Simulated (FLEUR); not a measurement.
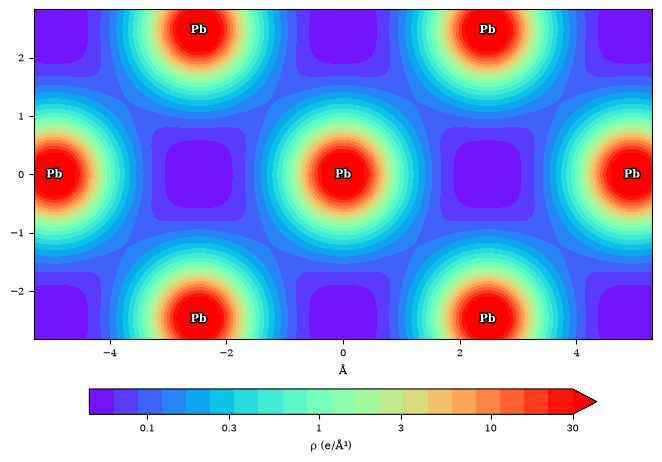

Figure 1: Pb. Electron density on the (100) plane of the conventional cell.

Space group Fm-3m.

Theory: FLEUR, FLEUR Kohn-Sham DFT of a periodic cell, PBE, all-electron.

The calculation treats all electrons.

What does the map show?

- Atoms in the plane: Pb.
- Pb–Pb (3.50 Å): ρ at the midpoint is about 0.12 e/Å³.
- Between the atoms the lowest density in this plane is 0.05 e/Å³.

Run time: the PBE band structure behind this took 14 s of wall time on one thread of Intel Xeon Platinum 8488C (Sapphire Rapids). The host was shared with other jobs.
